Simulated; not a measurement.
## Single-point calculation, with input and output: AgCl

AgCl (12 atoms in the cell), computed with DFT, PBE, plane waves, PAW, no spin polarisation.

The structure derives from a Materials Project entry. Figures and captions count atoms from 1; the log counts them from 0 in places.

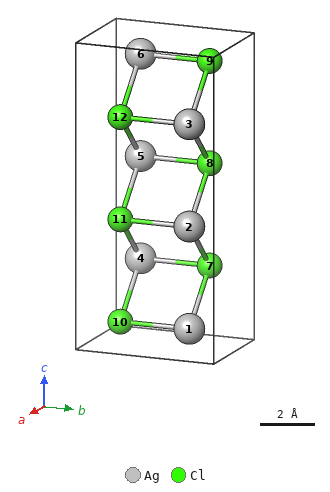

*The input geometry (ball-and-stick view of the cell of the calculation, seen slightly off an axis; atoms are numbered from 1 in the order of the input).*

Near neighbours in the crystal (not all of them lie inside the picture): Ag has 6 Cl at 2.81 Å; Cl has 6 Ag at 2.81 Å.

## Key numbers

- outcome: converged
- space group (tolerance 0.01 Å): P4/nmm (129)
- electrons treated: 156
- free energy: −52025.3914 eV
- Fermi energy: 7.955 eV
- gap on the k-point mesh: 0.97 eV
- pressure: −0.02 GPa
- largest force (length of the vector): 0.003 eV/Å
- hardware: 2 threads of Arm Neoverse V1, 24 GiB of memory available, shared host
- wall time: 61 s (CPU time 2 min)
- peak memory: 1.1 GiB

## Remarks

Settings chosen away from the usual ones: crystal.symmetry set to {"detect": false}.

## Input
```yaml
crystal:
  lattice:
    - [0.0, -3.9680551249, 0.0]
    - [0.2747307082, 0.0, -5.6051095939]
    - [11.8929060708, 0.0, 0.5912230468]
  atoms:
    - { symbol: Ag, position: [0.75, 0.7496128364, 0.083449182] }
    - { symbol: Ag, position: [0.75, 0.7496128364, 0.4167825153] }
    - { symbol: Ag, position: [0.75, 0.7496128364, 0.7501158486] }
    - { symbol: Ag, position: [0.25, 0.2503871636, 0.2498841514] }
    - { symbol: Ag, position: [0.25, 0.2503871636, 0.5832174847] }
    - { symbol: Ag, position: [0.25, 0.2503871636, 0.916550818] }
    - { symbol: Cl, position: [0.25, 0.7502897868, 0.2499818913] }
    - { symbol: Cl, position: [0.25, 0.7502897868, 0.5833152247] }
    - { symbol: Cl, position: [0.25, 0.7502897868, 0.916648558] }
    - { symbol: Cl, position: [0.75, 0.2497102132, 0.083351442] }
    - { symbol: Cl, position: [0.75, 0.2497102132, 0.4166847753] }
    - { symbol: Cl, position: [0.75, 0.2497102132, 0.7500181087] }
  symmetry: { detect: false }
basis:
  ecutwfc: 420
kpoints:
  mp_grid: { grid: [7, 5, 3] }
hamiltonian:
  xc: pbe
scf:
  occupations: { method: gaussian, width: 0.05 }
output:
  forces: true
  eigenvalues: true
  stress: true
```

Run as:
```bash
dft run input.yaml --threads 2 --pin off --max-ram 5120MiB --backend cpu --events-out ev --progress --plain --runs-dir out
```

## The program's output
```
Engine: dft, aarch64-unknown-linux-gnu
Pseudopotentials: kind: paw
Pseudopotential: Ag, paw, valence charge 19, recommended cutoff 420 eV (normal), Ag.paw
Pseudopotential: Cl, paw, valence charge 7, recommended cutoff 420 eV (normal), Cl.paw
Functional definition: PBE
  parameter kappa = 0.804
  parameter beta = 0.06672455060314922
  exchange = pbe_x(kappa = kappa, mu = beta*pi^2/3)
  correlation = pbe_c(beta = beta)
Crystal: 12 atoms, lattice volume = 265.159 Å³
Basis set: ecut = 420 eV, 5167 PW (Γ), exchange–correlation on 54×80×160 points (8 copies of the dense FFT grid, shifted against one another)
Bands: 94, of which v1, the nominal top of the filled ones, is band 78 counted from 1 (77 counted from 0)
Symmetry: 1 space group operations
k-points: 53 of 105 (time reversal used)
Non-local potential: Ag, projectors of the file, l = 0: 3, l = 1: 2, l = 2: 2, l = 3: 1
Non-local potential: Cl, projectors of the file, l = 0: 2, l = 1: 2, l = 2: 2
PAW form: soft (Blöchl's): semilocal exchange-correlation on the pseudo side does not see the compensation charge
PAW one-centre angular grid: Ag, 590 points (default); XC on 64 Gauss nodes
PAW one-centre angular grid: Cl, 110 points (default); XC on 64 Gauss nodes
Initial density: superposition of atomic densities (neutral atoms: chi_scale 0, normalization atom), corrected by the library's trained network
Initial wavefunctions: pseudopotential atomic-orbital guess
Functional: x = pbe(κ = 0.804, μ = 0.2195149727645171), c = pbe(β = 0.06672455060314922)
SCF iter   1: F=—  HF=-52025.385751 eV  |F-HF|=—  |Δ(HF+E_count)|=         —  Δρ=4.21e-4  dr2=2.55e-4  ethr=1.77e-3  ⟨swp⟩=5.7  Hψ=16213  notcnv=0  defer=48
preconditioner: auto → Resta (q_TF=auto, 2.497 Å⁻¹)  ε∞=6.9  [insulator: Δε(μ)=0.962 eV  Ē_g=9.788 eV  σ=0.050 eV  W_gap=1.00  n_scr=70 (ndim 8)  ℏωp=23.7 eV  f_vac=0.039  D(μ)=0.00/eV (n_scr^D=0)  ε∞_Penn≈6.9]
SCF iter   2: F=—  HF=-52025.391063 eV  |F-HF|=—  |Δ(HF+E_count)|=   5.31e-3  Δρ=2.43e-4  dr2=8.01e-5  ethr=1.64e-7  ⟨swp⟩=3.0  Hψ=12371  notcnv=0  defer=190
SCF iter   3: F=—  HF=-52025.391424 eV  |F-HF|=—  |Δ(HF+E_count)|=   3.61e-4  Δρ=8.47e-5  dr2=1.09e-5  ethr=5.13e-8  ⟨swp⟩=2.9  Hψ=8423  notcnv=0  defer=61
automatic band count: iteration 3 solves 90 bands in place of 94: the levels show a gap, and the empty bands left out lie too high to hold charge; the band table lists the bands solved (type scf.n_extra_bands for more)
SCF iter   4: F=—  HF=-52025.391438 eV  |F-HF|=—  |Δ(HF+E_count)|=   1.41e-5  Δρ=3.94e-5  dr2=2.74e-6  ethr=6.98e-9  ⟨swp⟩=2.0  Hψ=8278  notcnv=0  defer=61
SCF iter   5: F=—  HF=-52025.391443 eV  |F-HF|=—  |Δ(HF+E_count)|=   5.16e-6  Δρ=1.43e-5  dr2=4.30e-7  ethr=1.76e-9  ⟨swp⟩=2.0  Hψ=6980  notcnv=0  defer=61
SCF iter   6: F=-52025.391444 eV  HF=-52025.391444 eV  |F-HF|=3.40e-8  |Δ(HF+E_count)|=   9.32e-7  Δρ=2.47e-6  dr2=1.63e-8  ethr=6.41e-11  ⟨swp⟩=8.1  Hψ=17653  notcnv=0
SCF 1 converged in 6 iterations: F = -52025.391444 eV  dr2 = 1.63e-8
  greatest PAW one-centre occupation: 1.000 electrons in one spin orbital (limit 2), on the Ag atom at site 0 (counted from 0), in its partial waves of l = 0
SCF converged after 6 iterations
Free energy (F): -52025.391444 eV
Harris-Foulkes:  -52025.391444 eV  (|F-HF|=3.40e-8)
Internal energy: -52025.391444 eV  (E = F + TS)
E sigma→0 (E₀):  -52025.391444 eV
Fermi energy:    7.954901 eV
--- Per-component energies (eV) ---
  E_band       = -2221.691554
  E_kinetic    = 4132.673090
  E_local      = -19587.640250  (includes V_loc(G=0)·N_el)
  E_nonlocal   = 676.004090
  E_hartree    = 8581.798801
  E_xc         = -1738.529741
  E_vxc        = -2123.086601  (∫ρ·V_xc dr)
  E_paw        = -27389.313754  (= ΣΔE_a)
  E_vpaw       = -2483.243148  (= ΣTr[D̂ρ^β])
  E_aug_tail   = 0.002432  (compensation charges beyond the density's cutoff)
  E_ewald      = -16700.386113
  E_smearing   = -0.000000  (= −TS)
  E_closure    = -0.000000  (closes the sum)
  Σ components = -52025.391444   (vs F -52025.391444, Δ=0.00e0)
--- Forces (eV/Å), atoms counted from 1 ---
  atom   1  Ag    -0.00176031     0.00000041    -0.00141442
  atom   2  Ag    -0.00176007     0.00000011    -0.00141455
  atom   3  Ag    -0.00175985     0.00000031    -0.00141444
  atom   4  Ag     0.00175995    -0.00000045     0.00141440
  atom   5  Ag     0.00176017    -0.00000036     0.00141463
  atom   6  Ag     0.00176017    -0.00000043     0.00141444
  atom   7  Cl     0.00183081     0.00000003     0.00270898
  atom   8  Cl     0.00183035     0.00000003     0.00270895
  atom   9  Cl     0.00183047     0.00000000     0.00270897
  atom  10  Cl    -0.00183022     0.00000001    -0.00270895
  atom  11  Cl    -0.00183063    -0.00000002    -0.00270896
  atom  12  Cl    -0.00183079    -0.00000001    -0.00270898
  max |Σ_I F_I| component: 3.65e-7 eV/Å
--- Stress (GPa, compression-positive) ---
       -0.017870      -0.000000      -0.004548
       -0.000000      -0.014262      -0.000000
       -0.004548      -0.000000      -0.016008
  P = ⅓ Tr σ = -0.0160 GPa (-0.160 kbar)
--- Band table (eV; the first three rows and the last of 53) ---
  k-point 0: bands = ["-82.0788", "-82.0788", "-82.0788", "-82.0787", "-82.0787", "-82.0787", "-45.6171", "-45.6165", "-45.6165", "-45.6164", "-45.6164", "-45.6160", "-45.6160", "-45.6158", "-45.6158", "-45.6155", "-45.6155", "-45.6154", "-45.6154", "-45.6151", "-45.6151", "-45.6149", "-45.6149", "-45.6148", "-7.4004", "-7.1833", "-7.1833", "-6.9858", "-6.9674", "-6.9674", "3.2186", "3.2186", "3.4311", "3.4311", "3.4533", "3.7003", "3.7003", "3.7657", "3.7657", "3.8898", "3.8898", "4.3919", "4.3919", "4.6464", "4.6482", "4.9139", "5.2079", "5.2086", "5.2090", "5.2474", "5.2474", "5.3352", "5.3352", "5.3378", "5.3401", "5.3408", "5.4209", "5.4397", "5.4397", "5.4458", "5.4458", "5.5579", "5.5579", "5.6526", "5.6527", "5.7152", "5.8262", "5.8262", "5.8542", "5.8542", "5.8653", "5.8653", "5.9748", "5.9749", "6.9627", "6.9627", "7.1430", "7.1430", "8.4358", "9.9470", "10.8109", "10.8109", "11.8076", "11.8076", "14.1047", "14.1047", "15.3175", "15.3175", "15.3858", "15.3858"]
  k-point 1: bands = ["-82.0788", "-82.0788", "-82.0787", "-82.0787", "-82.0787", "-82.0787", "-45.6170", "-45.6168", "-45.6166", "-45.6164", "-45.6162", "-45.6161", "-45.6159", "-45.6158", "-45.6157", "-45.6157", "-45.6155", "-45.6154", "-45.6152", "-45.6151", "-45.6151", "-45.6150", "-45.6149", "-45.6149", "-7.3711", "-7.2913", "-7.0775", "-7.0016", "-6.9791", "-6.9667", "2.9989", "3.0713", "3.4810", "3.5637", "3.6536", "3.6763", "3.6947", "3.8881", "4.0195", "4.0203", "4.1218", "4.2323", "4.2473", "4.3823", "4.6843", "4.7076", "4.7096", "4.9799", "5.1048", "5.2244", "5.2568", "5.2690", "5.2880", "5.3439", "5.4125", "5.4899", "5.5189", "5.5244", "5.5352", "5.5892", "5.6097", "5.6417", "5.6769", "5.7331", "5.7383", "5.7436", "5.7748", "5.8018", "5.8967", "5.9181", "5.9199", "5.9395", "5.9479", "5.9793", "6.3802", "6.5992", "7.3625", "7.4337", "8.8344", "9.7423", "10.2194", "10.9149", "11.8830", "12.6027", "13.2927", "14.0600", "14.9364", "15.2585", "15.3800", "15.4095"]
  k-point 2: bands = ["-82.0788", "-82.0787", "-82.0787", "-82.0787", "-82.0787", "-82.0787", "-45.6169", "-45.6169", "-45.6168", "-45.6164", "-45.6163", "-45.6160", "-45.6159", "-45.6158", "-45.6157", "-45.6155", "-45.6155", "-45.6153", "-45.6152", "-45.6152", "-45.6151", "-45.6151", "-45.6150", "-45.6150", "-7.3539", "-7.1532", "-7.1528", "-7.0171", "-6.9776", "-6.9772", "3.0346", "3.0350", "3.2737", "3.2750", "3.2904", "3.6401", "3.6418", "3.7515", "3.7520", "3.8481", "3.8486", "4.0359", "4.0384", "4.3116", "4.6195", "4.6211", "4.9400", "4.9444", "4.9452", "5.1802", "5.2637", "5.3882", "5.3886", "5.4038", "5.4370", "5.4371", "5.4388", "5.4388", "5.5662", "5.5668", "5.6038", "5.6046", "5.6865", "5.6872", "5.7250", "5.7251", "5.7783", "5.7796", "5.9464", "5.9677", "6.4877", "6.4884", "6.6577", "6.6581", "7.0024", "7.0025", "7.1517", "7.1520", "9.0840", "10.2726", "10.9311", "10.9312", "12.0158", "12.0163", "13.6012", "13.6064", "14.8134", "14.8174", "15.5561", "15.5734"]
  k-point 52: bands = ["-82.0787", "-82.0787", "-82.0787", "-82.0787", "-82.0787", "-82.0787", "-45.6169", "-45.6169", "-45.6169", "-45.6168", "-45.6167", "-45.6167", "-45.6161", "-45.6160", "-45.6159", "-45.6158", "-45.6158", "-45.6158", "-45.6157", "-45.6155", "-45.6155", "-45.6155", "-45.6154", "-45.6153", "-7.0625", "-7.0399", "-6.9882", "-6.9863", "-6.9792", "-6.9727", "2.9485", "2.9983", "3.1026", "3.1795", "3.4022", "3.5147", "3.6445", "3.6698", "3.7354", "3.7532", "3.8642", "3.8831", "3.9371", "3.9605", "4.0603", "4.1060", "4.1955", "4.2999", "5.2143", "5.2318", "5.2719", "5.3767", "5.3892", "5.4696", "5.5322", "5.5490", "5.5645", "5.5809", "5.5868", "5.6306", "5.6902", "5.7020", "5.7520", "5.7595", "5.7683", "5.7709", "5.7875", "5.8316", "6.0825", "6.1153", "6.3279", "6.4186", "6.5345", "6.6216", "6.6911", "6.7430", "7.1488", "7.1830", "10.5151", "10.5420", "11.4325", "11.6630", "11.7477", "12.4148", "13.2255", "13.8397", "14.0563", "14.1211", "15.2445", "15.4194"]
```

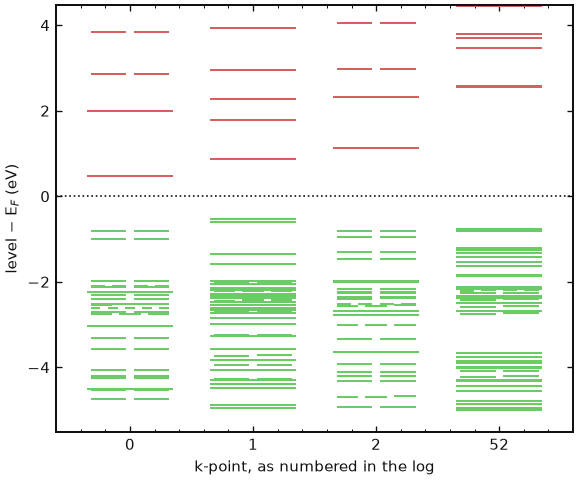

*Kohn–Sham levels near the Fermi level (dotted) at the few k-points that the log prints; levels within 0.02 eV of each other stand side by side.*

Among these points the highest filled and lowest empty levels are 1.00 eV apart; the gap on the full mesh, 0.97 eV, has an edge at a point that isn't printed.
